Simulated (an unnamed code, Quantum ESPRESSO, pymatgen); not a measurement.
# Which functional reproduces the cell of SrMoO4?, part 2 of 2

A determination of SrMoO4 (doi:10.1107/S0021889813020335, 2013; from the Crystallography Open Database) has the symmetry I4_1/a by its coordinates and, in the standard setting, a = 5.4026 Å, c = 12.0411 Å, at 298 K. The entry comes from a compilation or from a paper whose title names another subject. Of 2 other database entries left by a screen for date, conditions and known doubts (one for each paper, copies merged, outliers from papers on other subjects dropped), 2 agree within 0.3 % on the edges; their volumes differ by -0.7 to -0.4 %. The calculations give a static lattice, without the thermal and zero-point expansion that the measured cell holds, so a cell somewhat smaller than measured can be the better one. How near does each level of theory come, and at what cost?

Plane-wave DFT relaxations.

So far, conv a (Å): step 2 (PBEsol, the base run) 5.38; step 3 (LDA) 5.32.

### 4. r2SCAN

Level of this step: DFT, r2SCAN, plane waves, PAW files of the set soft_1, scalar-relativistic, no spin, cell and ions relaxed at zero pressure, no thermal or zero-point expansion; PAW set soft_1 (unnamed code).

The meta-GGA r2SCAN adds the kinetic-energy density and is more flexible than a GGA; it wants a higher cutoff. The cutoff is 500 eV.

Input file input.yaml:

```yaml
crystal:
  lattice:
    - [-2.7013235, 2.7013235, 6.02056]
    - [2.7013235, -2.7013235, 6.02056]
    - [2.7013235, 2.7013235, -6.02056]
  atoms:
    - { symbol: Sr, position: [0.75, 0.25, 0.5] }
    - { symbol: Sr, position: [0.0, 0.0, 0.0] }
    - { symbol: Mo, position: [0.25, 0.75, 0.5] }
    - { symbol: Mo, position: [0.5, 0.5, 0.0] }
    - { symbol: O, position: [0.03489, 0.9031, 0.59539] }
    - { symbol: O, position: [0.6531, 0.55771, 0.36821] }
    - { symbol: O, position: [0.30771, 0.4395, 0.40461] }
    - { symbol: O, position: [0.1895, 0.28489, 0.63179] }
    - { symbol: O, position: [0.71511, 0.3469, 0.90461] }
    - { symbol: O, position: [0.0969, 0.69229, 0.13179] }
    - { symbol: O, position: [0.44229, 0.8105, 0.09539] }
    - { symbol: O, position: [0.5605, 0.96511, 0.86821] }
kpoints:
  mp_grid: { grid: [7, 7, 7] }
scf:
  occupations: { method: fermi_dirac, width: 0.05 }
hamiltonian:
  xc: r2scan
  pseudopotentials: { kind: paw, paw: { folder: soft_1 } }
relax:
  f_tol: 0.01
  max_steps: 60
  cell: { stress_tol: 0.02 }
output:
  forces: true
  stress: true
```

Command:

```console
$ dft run input.yaml --threads 4 --pin off --max-ram 8192MiB --backend cpu --events-out ev --progress --plain --runs-dir out
```

Numbers of over 12 decimals in the logs are rounded to 6 here.

Log:

```text
[...]
Crystal: 12 atoms, lattice volume = 175.732 Å³
Basis set: ecut = 500 eV, 4381 PW (Γ), exchange–correlation on 216×216×216 points (64 copies of the dense FFT grid, shifted against one another)
Bands: 60, of which v1, the nominal top of the filled ones, is band 48 counted from 1 (47 counted from 0)
Symmetry: 8 space group operations
[...]
k-points: 52 of 343
[...]
- { symbol: O, position: [0.030636, 0.904773, 0.598397] }
    - { symbol: O, position: [0.654773, 0.556375, 0.374136] }
    - { symbol: O, position: [0.306375, 0.432239, 0.401603] }
    - { symbol: O, position: [0.182239, 0.280636, 0.625864] }
    - { symbol: O, position: [0.719364, 0.345227, 0.901603] }
    - { symbol: O, position: [0.095227, 0.693625, 0.125864] }
    - { symbol: O, position: [0.443625, 0.817761, 0.098397] }
    - { symbol: O, position: [0.567761, 0.969364, 0.874136] }
[key lines of the parts left out:]
SCF converged after 6 iterations
Free energy (F): -21606.677208 eV
Fermi energy:    8.030753 eV
P = ⅓ Tr σ = 0.0126 GPa (0.126 kbar)
```

Run time: 2 min. Hardware: 4 threads of Arm Neoverse V1, shared host; peak memory 1.5 GiB; 7.7 min of CPU time.

The PAW files were generated with PBE; the program regenerates their frozen core for this functional.

Conventional cell: a = 5.4105 Å (+0.15 %), c = 11.9847 Å (-0.47 %); volume 14.618 Å³ an atom.

r2SCAN: volume error -0.2 %, against -1.9 % for PBEsol; the edges move by 0.70 % at most.

### 5. PBEsol, fixed cell

Holding the measured cell shows how hard the functional pushes on it, and relaxing the atoms shows whether the given positions are at rest.

input.yaml, as its differences from that of step 4:

```diff
@@ -23,4 +23,4 @@
 hamiltonian:
-  xc: r2scan
-  pseudopotentials: { kind: paw, paw: { folder: soft_1 } }
+  xc: pbesol
+  pseudopotentials: { kind: paw, paw: { folder: soft_1 }, xc_functional: pbe }
 relax:
@@ -28,3 +28,2 @@
   max_steps: 60
-  cell: { stress_tol: 0.02 }
 output:
```

Log:

```text
[...]
- { symbol: O, position: [0.031618, 0.906258, 0.600581] }
    - { symbol: O, position: [0.656258, 0.555677, 0.374640] }
    - { symbol: O, position: [0.305677, 0.431037, 0.399419] }
    - { symbol: O, position: [0.181037, 0.281618, 0.625360] }
    - { symbol: O, position: [0.718382, 0.343742, 0.899419] }
    - { symbol: O, position: [0.093742, 0.694323, 0.125360] }
    - { symbol: O, position: [0.444323, 0.818963, 0.100581] }
    - { symbol: O, position: [0.568963, 0.968382, 0.874640] }
[key lines of the parts left out:]
SCF converged after 5 iterations
Free energy (F): -21277.044729 eV
Fermi energy:    8.077566 eV
P = ⅓ Tr σ = -1.2683 GPa (-12.683 kbar)
```

Wall time 35 s (4 threads); peak memory 0.83 GiB.

Fixed cell: the pressure is -1.3 GPa, so this level wants a smaller cell; atoms move by 0.045 Å at most.

### 6. PBEsol, varied settings

The next run changes the settings shown in the input.

input.yaml, as its differences from that of step 5:

```diff
@@ -21,3 +21,3 @@
 scf:
-  occupations: { method: fermi_dirac, width: 0.05 }
+  max_iter: 100
 hamiltonian:
@@ -28,2 +28,3 @@
   max_steps: 60
+  cell: { stress_tol: 0.02 }
 output:
```

Log:

```text
Error: YAML parse error: `scf.occupations.method` is required: fixed only where the cell keeps a band gap throughout the run, explicit beside scf.occupations.values (under evaluate: without them), else a smearing such as fermi_dirac (scf.occupations.width is optional; its entry in the input reference gives the default)
```

Run time: 0.03 s. Hardware: 4 threads; peak memory 0.023 GiB.

The run ended with an error.

The program's message: “Error: YAML parse error: `scf.occupations.method` is required: fixed only where the cell keeps a band gap throughout the run, explicit beside scf.occupations.values (under evaluate: without them), els …”

The change that led to it: scf.occupations = null.

### 7. Side by side

| run | Δa (%) | Δc (%) | c/a | ΔV (%) | largest atom shift from the start (Å) | wall time |
| --- | --- | --- | --- | --- | --- | --- |
| PBEsol | -0.38 | -1.16 | 2.2113 | -1.9 | 0.054 | 90 s |
| LDA | -1.58 | -3.31 | 2.1897 | -6.3 | 0.080 | 79 s |
| r2SCAN | +0.15 | -0.47 | 2.2151 | -0.2 | 0.042 | 2 min |

The measured c/a is 2.2288. Shifts are changes of fractional coordinates times the final cell. The unnamed code times are on 4 threads of Arm Neoverse V1, shared host.

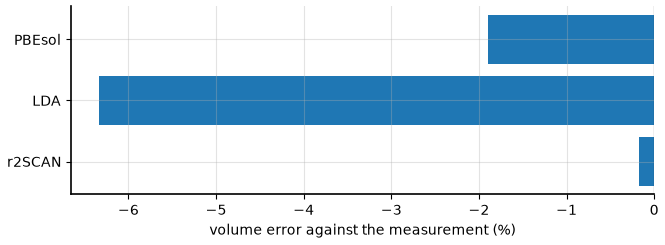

Volume error of each run; bars to the left are cells smaller than measured.

### 8. What came out

```yaml
measured_volume: 14.644 Å³ an atom
range_over_the_levels_shown_base_settings: -6.3 to -0.2 %
a_r2scan: 5.4105 Å (measured 5.4026 Å)
c_r2scan: 11.9847 Å (measured 12.0411 Å)
```

Among the levels shown here at base settings, nearest the measured volume is r2SCAN (-0.2 %) and furthest LDA (-6.3 %). Thermal and zero-point motion add to the measured volume, from a few tenths of a percent in stiff or open networks to a few percent in soft salts, soft metals and crystals of the lightest elements, and a static lattice lacks it, so the fair target lies somewhat below the measured value, by an amount that wasn't calculated. The other entries differ from the reference by up to 0.7 % in volume. The order among levels that lie close together is therefore not settled, and convergence was looked at for the base level at most. PBEsol adds 4.4 points of volume to LDA, and both lie below the measurement. No denser mesh or higher cutoff was run at the base level, so convergence in that isn't shown. Among the unnamed-code levels shown, wall times run from 79 s (LDA) to 2 min (r2SCAN); they depend on the number of relaxation steps and on a shared host as well as on the functional. The series held 3 more runs that this account leaves out, of which 1 didn't finish. A further level at base settings is among them, so «nearest», «furthest» and the ranges hold for the levels shown alone.

[Logs are printed without paths, hosts, clocks, repeated set-up lines and the standing remarks that a program may print on its own settings, such as how far it seeks lower states.]

[Hosts, paths, dates, database ids (printed as entryN), source tags and the programs' standing remarks are cut or masked in the printed files.]

[Quantum ESPRESSO's closing line is left out.]

[This study's Quantum ESPRESSO runs used version 7.5.]
